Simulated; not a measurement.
## Single-point calculation, with input and output: SrSnP

System: SrSnP (P4/nmm, 6 atoms in the cell).
Method: DFT LDA, scalar-relativistic, plane waves, PAW, no spin polarisation.

The structure derives from a Materials Project entry. Figures and captions count atoms from 1; the log counts them from 0 in places.

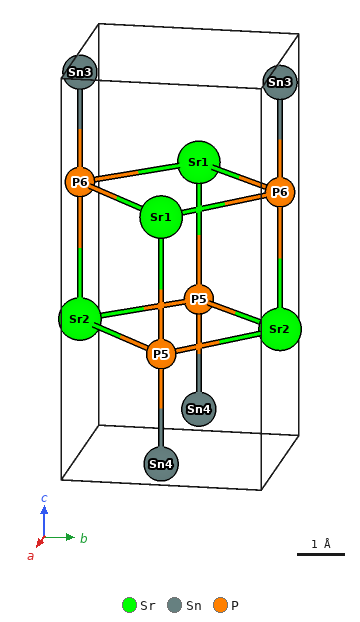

The structure as given in the input (ball-and-stick view of the cell of the calculation, seen slightly off an axis; atoms are numbered from 1 in the order of the input). Near neighbours in the crystal (not all of them lie inside the picture): Sr has 5 P at 3.07 to 3.10 Å; Sn has 1 P at 2.46 Å; P has 1 Sn at 2.46 Å and 5 Sr at 3.07 to 3.10 Å.

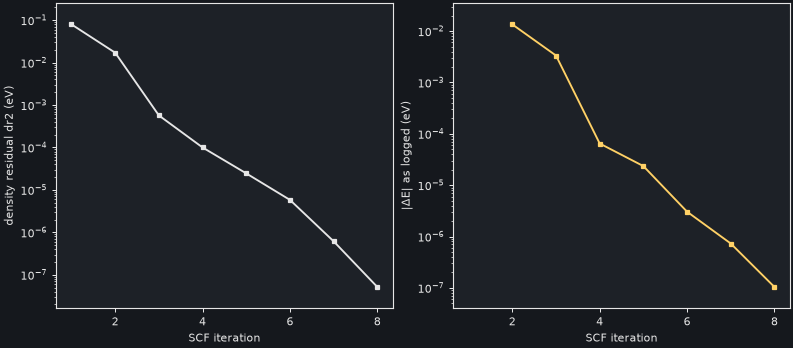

Convergence of the self-consistent field: density residual dr2 and size of the energy change against the SCF iteration. The residual falls at every step.

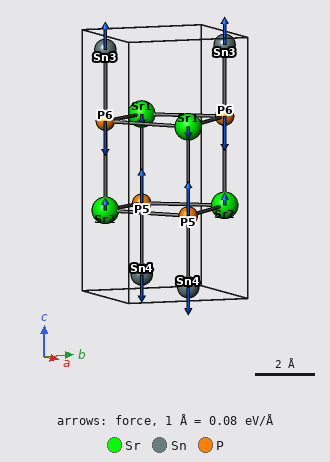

Forces on the atoms as blue arrows (ball-and-stick view of the cell of the calculation, seen slightly off an axis; atoms are numbered from 1 in the order of the input). The largest act on P5, P6 (0.10 eV/Å); Sn3, Sn4 (0.08 eV/Å); Sr1, Sr2 (0.04 eV/Å). The geometry is not a stationary point of this energy.

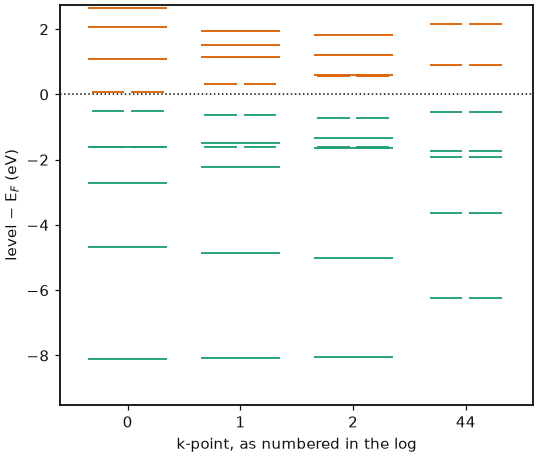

Kohn–Sham levels near the Fermi level (dotted) at the few k-points that the log prints; levels within 0.02 eV of each other stand side by side. The system is metallic on the full mesh.

The input and output of the run follow.

Input file:
```yaml
crystal:
  lattice:
    - [4.38118796, 0.0, 0.0]
    - [0.0, 4.38118796, 0.0]
    - [0.0, 0.0, 8.9822438]
  atoms:
    - { symbol: Sr, position: [0.0, 0.5, 0.66746461] }
    - { symbol: Sr, position: [0.5, 0.0, 0.33253539] }
    - { symbol: Sn, position: [0.5, 0.0, 0.94736924] }
    - { symbol: Sn, position: [0.0, 0.5, 0.05263076] }
    - { symbol: P, position: [0.0, 0.5, 0.32605664] }
    - { symbol: P, position: [0.5, 0.0, 0.67394336] }
basis:
  ecutwfc: 420
  fft_grid_basis: typed
kpoints:
  mp_grid: { grid: [8, 8, 4] }
hamiltonian:
  xc: lda
  pseudopotentials: { kind: paw }
scf:
  occupations: { method: gaussian, width: 0.05 }
output:
  forces: true
  stress: true
  eigenvalues: true
  bader: true
  write_density: true
  volumetric_format: npy
```

Run as:
```bash
dft run input.yaml --threads 2 --pin off --max-ram 4096MiB --backend cpu --events-out ev --progress --plain --runs-dir out
```

Log:
```
Engine: dft, aarch64-unknown-linux-gnu
Pseudopotentials: kind: paw
Pseudopotential: Sr, paw, valence charge 10, recommended cutoff 420 eV (normal), Sr.paw
Pseudopotential: Sn, paw, valence charge 14, recommended cutoff 420 eV (normal), Sn.paw
Pseudopotential: P, paw, valence charge 5, recommended cutoff 420 eV (normal), P.paw
Functional definition: SPW92
  exchange = slater_x
  correlation = pw_c
Crystal: 6 atoms, lattice volume = 172.412 Å³
Basis set: ecut = 420 eV, 3391 PW (Γ)
Bands: 35, of which v1, the nominal top of the filled ones, is band 29 counted from 1 (28 counted from 0)
Symmetry: 16 space group operations
Space group: P4/nmm (ITA 129), of the structure as read, at distance tolerance 5.6e-5 Å
k-points: 45 of 256
Non-local potential: Sr, projectors of the file, l = 0: 3, l = 1: 2, l = 2: 2
Non-local potential: Sn, projectors of the file, l = 0: 2, l = 1: 2, l = 2: 2, l = 3: 2
Non-local potential: P, projectors of the file, l = 0: 2, l = 1: 2, l = 2: 2
PAW form: soft (Blöchl's): semilocal exchange-correlation on the pseudo side does not see the compensation charge
PAW frozen core: Sr, regenerated for the run's functional, and the local potential with it (the file was generated under x = pbe(κ = 0.804, μ = 0.2195149727645171), c = pbe(β = 0.06672455060314922))
PAW frozen core: Sn, regenerated for the run's functional, and the local potential with it (the file was generated under x = pbe(κ = 0.804, μ = 0.2195149727645171), c = pbe(β = 0.06672455060314922))
PAW frozen core: P, regenerated for the run's functional, and the local potential with it (the file was generated under x = pbe(κ = 0.804, μ = 0.2195149727645171), c = pbe(β = 0.06672455060314922))
PAW one-centre angular grid: Sr, 110 points (default); XC on 64 Gauss nodes
PAW one-centre angular grid: Sn, 590 points (default); XC on 64 Gauss nodes
PAW one-centre angular grid: P, 110 points (default); XC on 64 Gauss nodes
Initial density: superposition of atomic densities (neutral atoms: chi_scale 0, normalization atom), corrected by the library's trained network
Initial wavefunctions: pseudopotential atomic-orbital guess
Functional: x = slater, c = lda
SCF iter   1: F=—  HF=-20104.295600 eV  |F-HF|=—  |Δ(HF+E_count)|=         —  Δρ=5.85e-3  dr2=7.95e-2  ethr=1.77e-3  ⟨swp⟩=12.6  Hψ=9600  notcnv=0  defer=6
preconditioner: auto → Kerker (q_TF=auto, 2.275 Å⁻¹)  [metal: Δε(μ)=0.025 eV  Ē_g=6.556 eV  σ=0.050 eV  W_gap=0.27  n_scr=38 (ndim 8)  ℏωp=13.3 eV  f_vac=0.000  D(μ)=2.33/eV (n_scr^D=8)]
SCF iter   2: F=—  HF=-20104.282128 eV  |F-HF|=—  |Δ(HF+E_count)|=   1.35e-2  Δρ=3.08e-3  dr2=1.71e-2  ethr=1.37e-4  ⟨swp⟩=2.2  Hψ=2172  notcnv=0  defer=42
SCF iter   3: F=—  HF=-20104.278792 eV  |F-HF|=—  |Δ(HF+E_count)|=   3.34e-3  Δρ=5.31e-4  dr2=5.69e-4  ethr=2.95e-5  ⟨swp⟩=3.0  Hψ=2895  notcnv=0  defer=42
SCF iter   4: F=—  HF=-20104.278727 eV  |F-HF|=—  |Δ(HF+E_count)|=   6.47e-5  Δρ=1.80e-4  dr2=1.00e-4  ethr=9.82e-7  ⟨swp⟩=2.0  Hψ=2717  notcnv=0  defer=42
SCF iter   5: F=—  HF=-20104.278704 eV  |F-HF|=—  |Δ(HF+E_count)|=   2.35e-5  Δρ=5.31e-5  dr2=2.45e-5  ethr=1.73e-7  ⟨swp⟩=2.0  Hψ=2559  notcnv=0  defer=42
SCF iter   6: F=—  HF=-20104.278701 eV  |F-HF|=—  |Δ(HF+E_count)|=   3.04e-6  Δρ=2.22e-5  dr2=5.81e-6  ethr=4.23e-8  ⟨swp⟩=1.9  Hψ=1658  notcnv=0  defer=42
SCF iter   7: F=—  HF=-20104.278700 eV  |F-HF|=—  |Δ(HF+E_count)|=   7.30e-7  Δρ=8.15e-6  dr2=6.14e-7  ethr=1.00e-8  ⟨swp⟩=2.0  Hψ=1762  notcnv=0  defer=42
SCF iter   8: F=-20104.278700 eV  HF=-20104.278700 eV  |F-HF|=4.44e-8  |Δ(HF+E_count)|=   1.04e-7  Δρ=2.04e-6  dr2=5.15e-8  ethr=1.72e-10  ⟨swp⟩=14.9  Hψ=8772  notcnv=0
SCF 1 converged in 8 iterations: F = -20104.278700 eV  dr2 = 5.15e-8
  greatest PAW one-centre occupation: 0.992 electrons in one spin orbital (limit 2), on the Sn atom at site 3 (counted from 0), in its partial waves of l = 2
SCF converged after 8 iterations
Free energy (F): -20104.278700 eV
Harris-Foulkes:  -20104.278700 eV  (|F-HF|=4.44e-8)
Internal energy: -20104.275465 eV  (E = F + TS)
E sigma→0 (E₀):  -20104.277082 eV
Entropy (-TS):   -0.003235 eV (-0.539 meV/atom)
Fermi energy:    7.567702 eV
--- Per-component energies (eV) ---
  E_band       = -423.072177
  E_kinetic    = 1005.387249
  E_local      = -3962.758535  (includes V_loc(G=0)·N_el)
  E_nonlocal   = 426.653431
  E_hartree    = 1781.621605
  E_xc         = -1222.702466
  E_vxc        = -641.498097  (∫ρ·V_xc dr)
  E_paw        = -14264.280970  (= ΣΔE_a)
  E_vpaw       = -814.105111  (= ΣTr[D̂ρ^β])
  E_aug_tail   = 0.000002  (compensation charges beyond the density's cutoff)
  E_ewald      = -3869.868551
  E_core_change = 1.672770  (= ΣΔE_core)
  E_smearing   = -0.003235  (= −TS)
  E_closure    = -0.000000  (closes the sum)
  Σ components = -20104.278700   (vs F -20104.278700, Δ=0.00e0)
--- Forces (eV/Å), atoms counted from 1 ---
  atom   1  Sr     0.00000000     0.00000000    -0.03596070
  atom   2  Sr    -0.00000000     0.00000000     0.03596070
  atom   3  Sn     0.00000000     0.00000000     0.07813371
  atom   4  Sn    -0.00000000     0.00000000    -0.07813371
  atom   5  P     -0.00000000     0.00000000     0.09675229
  atom   6  P      0.00000000     0.00000000    -0.09675229
  max |Σ_I F_I| component: 2.78e-17 eV/Å
--- Stress (GPa, compression-positive) ---
       -3.018956       0.000000       0.000000
        0.000000      -3.018956      -0.000000
        0.000000      -0.000000      -2.789433
  P = ⅓ Tr σ = -2.9424 GPa (-29.424 kbar)
--- Band table (eV; the first three rows and the last of 45) ---
  k-point 0: bands = ["-27.2838", "-27.2740", "-13.9129", "-13.8459", "-13.8122", "-13.7788", "-13.7335", "-13.7335", "-13.7327", "-13.7327", "-13.7198", "-13.6584", "-9.5244", "-9.4196", "-9.3049", "-9.3049", "-9.2601", "-9.2601", "-3.0814", "-2.2422", "-0.5501", "2.9023", "4.8638", "5.9448", "5.9648", "5.9648", "7.0473", "7.0473", "7.6367", "7.6367", "8.6601", "9.6450", "10.2186", "10.8427", "11.3459"]
  k-point 1: bands = ["-27.2837", "-27.2740", "-13.9129", "-13.8459", "-13.8122", "-13.7789", "-13.7335", "-13.7335", "-13.7327", "-13.7327", "-13.7198", "-13.6584", "-9.5214", "-9.4225", "-9.3045", "-9.3045", "-9.2605", "-9.2605", "-3.0131", "-2.3403", "-0.5194", "2.7028", "5.3392", "5.9602", "5.9602", "6.0818", "6.9238", "6.9238", "7.8910", "7.8910", "8.7055", "9.0763", "9.5250", "10.7685", "10.8416"]
  k-point 2: bands = ["-27.2837", "-27.2740", "-13.9129", "-13.8459", "-13.8123", "-13.7790", "-13.7335", "-13.7335", "-13.7327", "-13.7327", "-13.7198", "-13.6584", "-9.5181", "-9.4257", "-9.3041", "-9.3041", "-9.2610", "-9.2610", "-2.9192", "-2.4627", "-0.4892", "2.5427", "5.9199", "5.9554", "5.9554", "6.2314", "6.8424", "6.8424", "8.1346", "8.1346", "8.1730", "8.7625", "9.4021", "10.3726", "10.3726"]
  k-point 44: bands = ["-27.2708", "-27.2708", "-13.8395", "-13.8395", "-13.7674", "-13.7674", "-13.7461", "-13.7461", "-13.7365", "-13.7365", "-13.7355", "-13.7355", "-9.4471", "-9.4471", "-9.4095", "-9.4095", "-9.3442", "-9.3442", "-2.1604", "-2.1604", "1.3354", "1.3354", "3.9237", "3.9237", "5.6416", "5.6416", "5.8191", "5.8191", "7.0305", "7.0305", "8.4706", "8.4706", "9.7261", "9.7261", "12.1735"]
--- Bader charges: 6 sites ---
  site symbol  charge [e]  shift [e]
     0     Sr      1.3520     0.0000
     1     Sr      1.3520     0.0000
     2     Sn      0.0380     0.0011
     3     Sn      0.0380     0.0011
     4      P     -1.3901     0.0011
     5      P     -1.3901     0.0011
  estimated error of the sums over rays = 2.9e-4 e
```

Key numbers:

| quantity | value |
| --- | --- |
| outcome | converged |
| space group (tolerance 0.01 Å) | P4/nmm (129) |
| electrons treated | 58 |
| free energy | −20104.2787 eV |
| Fermi energy | 7.568 eV |
| gap on the k-point mesh | none (metallic) |
| pressure | −2.94 GPa |
| largest force (length of the vector) | 0.097 eV/Å |
| hardware | 2 threads of Arm Neoverse N1, 98 GiB of memory available, shared host |
| wall time | 47 s (CPU time 93 s) |
| peak memory | 0.51 GiB |
